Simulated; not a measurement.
# Geometry relaxation of Gd2CCl (part 1 of 2)

- system: Gd2CCl (R-3m, 4 atoms in the cell)
- method: DFT PBE+U, scalar-relativistic, plane waves, PAW, Ueff = 6 eV on Gd f, spin-polarised

The structure derives from a Materials Project entry.

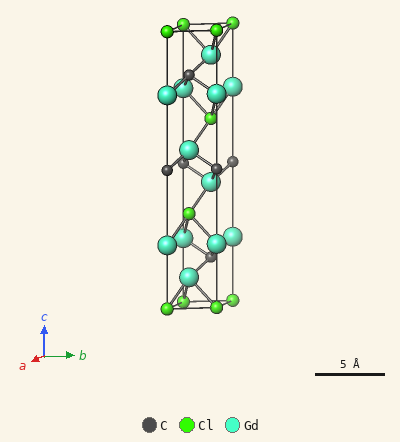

The input geometry (ball-and-stick view of the cell 3 times as large as that of the calculation, set on its symmetry axes, seen slightly off an axis). Near neighbours in the crystal (not all of them lie inside the picture): C has 6 Gd at 2.50 Å; Cl has 6 Gd at 3.02 Å; Gd has 3 C at 2.50 Å and 3 Cl at 3.02 Å.

**Summary**

```json
{"quantity": "outcome", "value": "converged"}
{"quantity": "space group (tolerance 0.01 Å)", "value": "R-3m (166)"}
{"quantity": "electrons treated", "value": "47"}
{"quantity": "free energy", "value": "−19998.8698 eV"}
{"quantity": "Fermi energy", "value": "13.409 eV"}
{"quantity": "gap on the k-point mesh", "value": "none (metallic)"}
{"quantity": "net moment of the cell", "value": "14.50 μB"}
{"quantity": "integrated absolute moment", "value": "14.84 μB"}
{"quantity": "pressure", "value": "1.02 GPa"}
{"quantity": "final volume", "value": "81.18 Å³"}
{"quantity": "largest force (length of the vector) at the end", "value": "0.008 eV/Å"}
{"quantity": "final cell", "value": "a = 7.195 Å, b = 7.195 Å, c = 7.195 Å, α = 29.74°, β = 29.74°, γ = 29.74°"}
{"quantity": "hardware", "value": "4 threads of Arm Neoverse V2, 24 GiB of memory available, shared host"}
{"quantity": "wall time", "value": "23 s (CPU time 87 s)"}
{"quantity": "peak memory", "value": "0.77 GiB"}
```

**Notes**

DFT+U on an f shell has many self-consistent states, and spin–orbit coupling is left out here.

**Input file**
```yaml
crystal:
  lattice:
    - [1.8485342963, 1.0672517736, 6.8577217413]
    - [-1.8485342963, 1.0672517736, 6.8577217413]
    - [0.0, -2.1345035471, 6.8577217413]
  atoms:
    - { symbol: C, position: [0.5, 0.5, 0.5] }
    - { symbol: Cl, position: [0.0, 0.0, 0.0] }
    - { symbol: Gd, position: [0.77051407, 0.77051407, 0.77051407], spin: 7.7 }
    - { symbol: Gd, position: [0.22948593, 0.22948593, 0.22948593], spin: 7.7 }
basis:
  ecutwfc: 420
  ecutrho_ratio: 4
kpoints:
  mp_grid: { grid: [8, 8, 8] }
hamiltonian:
  xc: pbe
  hubbard: { sites: [{ species: Gd, l: f, u_eff: 6.0 }] }
scf:
  occupations: { method: gaussian, width: 0.05 }
  lower_state_search: "off"
output:
  forces: true
  stress: true
  eigenvalues: true
  populations: true
magnetization:
  spin_polarized: true
relax:
  f_tol: 0.015
  max_steps: 40
  cell: { stress_tol: 0.15, fix: [volume] }
checkpoint:
  read: start.run
  write: ck
  compress: false
  write_wavefunctions: false
  write_every: 100000
```

Run as:
```bash
dft run input.yaml --threads 4 --pin off --max-ram 6144MiB --backend cpu --events-out ev --progress --plain --runs-dir out
```

**Log**
```
Warning: checkpoint.read: spin seed differs: saved 84f0ad4b8d74…, current 1170abf37f3b…; the loaded state replaces the seed-built initial guess (but the starting_ns of a DFT+U solve that opens without the state's occupation matrices), so the run may converge into the producing seed's basin, or, where the symmetry group that follows from this deck's starting moments and starting_ns does not hold the saved magnetisation, lose that magnetisation at its first build. Where atoms have moved since the state was saved, this difference can also decide whether moments are moved with them. A self-consistent run of this deck without the state starts from its starting moments and, under a DFT+U term, its starting_ns
basis.fft_grid_basis auto: the FFT boxes are laid along the combinations [[1, 0, -1], [0, 1, -1], [0, 0, 1]] of the cell's own vectors, 3.697, 3.697 and 7.182 Å long. The dense box has 25×25×50 points. Along the cell's own vectors, as sized, it would have 50×50×50, 4.00 times as many. Of the 12 symmetry operations that the crystal satisfies within crystal.symmetry.tolerance (time reversal apart; of a slab, those that keep its plane) the dense box along the cell's own vectors carries 12, and the one as laid loses 8 of those. basis.fft_grid_basis: typed keeps the cell's own vectors: state it where this run's energies or levels are differenced outside the engine with another run's, or held beside a run that keeps those vectors.
C: projections on atomic orbitals take those of the free atom [He] 2s2 2p2, of charge +0.00 (hamiltonian.pseudopotentials.projection_atoms); the dataset's partial waves leave at most 3.7e-9 of an orbital's norm unspanned inside its sphere
Cl: projections on atomic orbitals take those of the free atom [Ne] 3s2 3p5, of charge +0.00 (hamiltonian.pseudopotentials.projection_atoms); the dataset's partial waves leave at most 2.1e-7 of an orbital's norm unspanned inside its sphere
Gd: projections on atomic orbitals take those of the free atom [Kr 4d10] 4f7 5s2 5p6 5d1 6s2, of charge +0.00 (hamiltonian.pseudopotentials.projection_atoms); the dataset's partial waves leave at most 2.5e-4 of an orbital's norm unspanned inside its sphere
Engine: dft, aarch64-unknown-linux-gnu
Pseudopotentials: kind: paw
Pseudopotential: C, paw, valence charge 4, recommended cutoff 420 eV (normal), C.paw
Pseudopotential: Cl, paw, valence charge 7, recommended cutoff 420 eV (normal), Cl.paw
Pseudopotential: Gd, paw, valence charge 18, recommended cutoff 420 eV (normal), Gd.paw
Functional definition: PBE
  parameter kappa = 0.804
  parameter beta = 0.06672455060314922
  exchange = pbe_x(kappa = kappa, mu = beta*pi^2/3)
  correlation = pbe_c(beta = beta)
Crystal: 4 atoms, lattice volume = 81.176 Å³
Basis set: ecut = 420 eV, 1571 PW (Γ), FFT grids on a1−a3, a2−a3, a3, exchange–correlation on 50×50×100 points (8 copies of the dense FFT grid, shifted against one another)
Bands: 38, of which v1, the nominal top of the filled ones, is band 24 counted from 1 (23 counted from 0)
Symmetry: 12 space group operations
Space group: R-3m (ITA 166), of the structure as read, at distance tolerance 4.3e-5 Å
Magnetic group: BNS 166.97 (UNI 1327), of the structure as read, at distance tolerance 4.3e-5 Å
k-points: 65 of 512
Non-local potential: C, projectors of the file, l = 0: 2, l = 1: 2, l = 2: 1
Non-local potential: Cl, projectors of the file, l = 0: 2, l = 1: 2, l = 2: 2
Non-local potential: Gd, projectors of the file, l = 0: 3, l = 1: 2, l = 2: 2, l = 3: 3
PAW form: soft (Blöchl's): semilocal exchange-correlation on the pseudo side does not see the compensation charge
PAW one-centre angular grid: C, 110 points (default); XC on 64 Gauss nodes
PAW one-centre angular grid: Cl, 110 points (default); XC on 64 Gauss nodes
PAW one-centre angular grid: Gd, 590 points (default); XC on 64 Gauss nodes
Initial density: read from a saved state, or passed on in memory by an earlier SCF of this step, an earlier step, the calling program or the single point that the run made first
Stability of the state it starts from, as read at its close in the collinear treatment: not read negative (Ritz values of 1 − χ₀K, real part plus size of imaginary part, from 0.65 to 0.70, by its mixing steps under the symmetry group of the SCF that read it); its run was given moments
Starting moments: Σ|m| = 15.4 μB on 2 of 4 sites; this step starts from the density that it was given
Initial wavefunctions: pseudopotential atomic-orbital guess
Functional: x = pbe(κ = 0.804, μ = 0.2195149727645171), c = pbe(β = 0.06672455060314922)
iter 1 solved again at ethr=1.64e-8 eV; its pass at ethr=3.10e-3 eV (dr2=7.70e-6 eV) is discarded
SCF iter   1: F=—  HF=-19998.868400 eV  |F-HF|=—  |Δ(HF+E_count)|=         —  Δρ=1.49e-6 (↑1.31e-6 ↓1.49e-6)  dr2=9.34e-9  dr2_m=9.09e-10  M=14.518 μB ∫|m|=14.862 μB  β_m=0.30  ethr=1.64e-8  ⟨swp⟩=4.0  Hψ=37192  notcnv=0
preconditioner: auto → Kerker (q_TF=auto, 2.491 Å⁻¹)  [metal: Δε(μ)=0.031 eV  Ē_g=14.325 eV  σ=0.050 eV  W_gap=0.34  n_scr=28 (ndim 8)  ℏωp=27.0 eV  f_vac=0.000  D(μ)=1.29/eV (n_scr^D=2)]
spin=Collinear: Kerker preconditioning applied to the charge; magnetization (m = ρ↑ − ρ↓) channel mixes plain (no charge-response kernel on spin).
SCF iter   2: F=-19998.868400 eV  HF=-19998.868400 eV  |F-HF|=2.94e-9  |Δ(HF+E_count)|=   1.42e-9  Δρ=1.25e-6 (↑1.03e-6 ↓1.25e-6)  dr2=7.72e-9  dr2_m=5.56e-10  M=14.518 μB ∫|m|=14.862 μB  ethr=1.99e-11  ⟨swp⟩=7.2  Hψ=17709  notcnv=0
SCF 1 converged in 2 iterations: F = -19998.868400 eV  dr2 = 7.72e-9
  greatest PAW one-centre occupation: 0.999 electrons in one spin orbital (limit 2), on the Gd atom at site 3 (counted from 0), in its partial waves of l = 0
relax step   1: F+E_penalty+E_count = -19998.86839963 eV  Δ(F+E_penalty+E_count) = +0.000e0 eV  max|allowed force component| = 1.549e-1 eV/Å  Δτ_max = 0.0000 Å  P = +1.326 GPa  Ω = 81.176 Å³  fix = [volume]  reactions: volume +1.326 GPa  (2 SCF iters, dr2 threshold 1.00e-7 eV, accepted)
Basis set: ecut = 420 eV, 1559 PW (Γ), FFT grids on a1−a3, a2−a3, a3, exchange–correlation on 50×50×100 points (8 copies of the dense FFT grid, shifted against one another)
Initial density: handed on by an earlier stage of this run
Initial wavefunctions: those handed on with the density
iter 1 solved again at ethr=1.97e-4 eV; its pass at ethr=3.10e-3 eV (dr2=9.27e-2 eV) is discarded
SCF iter   1: F=—  HF=-19998.638825 eV  |F-HF|=—  |Δ(HF+E_count)|=         —  Δρ=3.14e-2 (↑2.54e-2 ↓3.14e-2)  dr2=9.41e-2  dr2_m=5.93e-1  M=14.438 μB ∫|m|=14.802 μB  β_m=0.30  ethr=1.97e-4  ⟨swp⟩=1.6  Hψ=24658  notcnv=0
preconditioner: auto → Kerker (q_TF=auto, 2.491 Å⁻¹)  [metal: Δε(μ)=0.004 eV  Ē_g=14.307 eV  σ=0.050 eV  W_gap=0.04  n_scr=28 (ndim 8)  ℏωp=27.0 eV  f_vac=0.000  D(μ)=2.09/eV (n_scr^D=16)]
spin=Collinear: Kerker preconditioning applied to the charge; magnetization (m = ρ↑ − ρ↓) channel mixes plain (no charge-response kernel on spin).
SCF iter   2: F=—  HF=-19998.729584 eV  |F-HF|=—  |Δ(HF+E_count)|=   9.08e-2  Δρ=2.26e-2 (↑1.85e-2 ↓2.26e-2)  dr2=4.40e-2  dr2_m=3.11e-1  M=14.431 μB ∫|m|=14.793 μB  β_m=0.65  ethr=1.97e-4  ⟨swp⟩=2.1  Hψ=9876  notcnv=0
SCF iter   3: F=—  HF=-19998.837761 eV  |F-HF|=—  |Δ(HF+E_count)|=   1.08e-1  Δρ=7.69e-4 (↑7.69e-4 ↓7.50e-4)  dr2=5.06e-3  dr2_m=2.93e-4  M=14.396 μB ∫|m|=14.751 μB  β_m=0.70  ethr=9.35e-5  ⟨swp⟩=2.8  Hψ=10350  notcnv=0
SCF iter   4: F=—  HF=-19998.837382 eV  |F-HF|=—  |Δ(HF+E_count)|=   3.78e-4  Δρ=3.73e-4 (↑3.54e-4 ↓3.73e-4)  dr2=2.21e-3  dr2_m=3.46e-5  M=14.385 μB ∫|m|=14.737 μB  β_m=0.85  ethr=1.08e-5  ⟨swp⟩=1.5  Hψ=5055  notcnv=0
SCF iter   5: F=—  HF=-19998.837058 eV  |F-HF|=—  |Δ(HF+E_count)|=   3.24e-4  Δρ=1.70e-4 (↑1.70e-4 ↓1.54e-4)  dr2=4.26e-4  dr2_m=5.43e-6  M=14.369 μB ∫|m|=14.715 μB  β_m=0.93  ethr=4.69e-6  ⟨swp⟩=2.1  Hψ=5595  notcnv=0
SCF iter   6: F=—  HF=-19998.837002 eV  |F-HF|=—  |Δ(HF+E_count)|=   5.64e-5  Δρ=1.32e-4 (↑1.32e-4 ↓5.84e-5)  dr2=5.18e-5  dr2_m=1.60e-6  M=14.361 μB ∫|m|=14.703 μB  β_m=0.75  ethr=9.06e-7  ⟨swp⟩=2.5  Hψ=8882  notcnv=0  defer=1
SCF iter   7: F=—  HF=-19998.836975 eV  |F-HF|=—  |Δ(HF+E_count)|=   2.74e-5  Δρ=4.29e-5 (↑3.59e-5 ↓4.29e-5)  dr2=1.04e-5  dr2_m=1.15e-7  M=14.359 μB ∫|m|=14.701 μB  β_m=0.87  ethr=1.10e-7  ⟨swp⟩=2.0  Hψ=7972  notcnv=0  defer=2
SCF iter   8: F=—  HF=-19998.836975 eV  |F-HF|=—  |Δ(HF+E_count)|=   1.48e-7  Δρ=1.96e-5 (↑1.96e-5 ↓1.95e-5)  dr2=2.29e-6  dr2_m=4.74e-8  M=14.360 μB ∫|m|=14.701 μB  β_m=0.94  ethr=2.22e-8  ⟨swp⟩=2.6  Hψ=7298  notcnv=0  defer=2
iter 9 did not close the SCF: its close was put off until two iterations running show no level that it waits for move by more than its bar (scf_convergence_deferred on its scf_iter line)
SCF iter   9: F=-19998.836975 eV  HF=-19998.836975 eV  |F-HF|=7.45e-8  |Δ(HF+E_count)|=   3.82e-7  Δρ=7.15e-6 (↑5.63e-6 ↓7.15e-6)  dr2=5.08e-8  dr2_m=2.18e-8  M=14.360 μB ∫|m|=14.702 μB  β_m=0.97  ethr=8.51e-10  ⟨swp⟩=7.3  Hψ=24496  notcnv=0
iter 10 did not close the SCF: its close was put off until two iterations running show no level that it waits for move by more than its bar (scf_convergence_deferred on its scf_iter line)
SCF iter  10: F=-19998.836975 eV  HF=-19998.836975 eV  |F-HF|=1.34e-8  |Δ(HF+E_count)|=   1.33e-7  Δρ=3.10e-6 (↑3.10e-6 ↓2.76e-6)  dr2=5.79e-9  dr2_m=5.16e-9  M=14.361 μB ∫|m|=14.703 μB  β_m=0.98  ethr=1.08e-10  ⟨swp⟩=2.4  Hψ=16106  notcnv=0
SCF iter  11: F=-19998.836975 eV  HF=-19998.836975 eV  |F-HF|=1.35e-9  |Δ(HF+E_count)|=   3.05e-8  Δρ=1.19e-6 (↑9.15e-7 ↓1.19e-6)  dr2=1.20e-9  dr2_m=6.17e-10  M=14.361 μB ∫|m|=14.703 μB  ethr=1.23e-11  ⟨swp⟩=1.7  Hψ=14063  notcnv=0
SCF 2 converged in 11 iterations: F = -19998.836975 eV  dr2 = 1.20e-9
relax step   2: F+E_penalty+E_count = -19998.83697529 eV  Δ(F+E_penalty+E_count) = +3.142e-2 eV  max|allowed force component| = 7.120e-1 eV/Å  Δτ_max = 0.0432 Å  P = -0.363 GPa  Ω = 81.176 Å³  energy of the carried Pulay correction = -2.094e-17 eV  fix = [volume]  (11 SCF iters, dr2 threshold 4.00e-7 eV, rejected (line search))
iter 1 solved again at ethr=1.22e-4 eV; its pass at ethr=3.10e-3 eV (dr2=5.73e-2 eV) is discarded
```
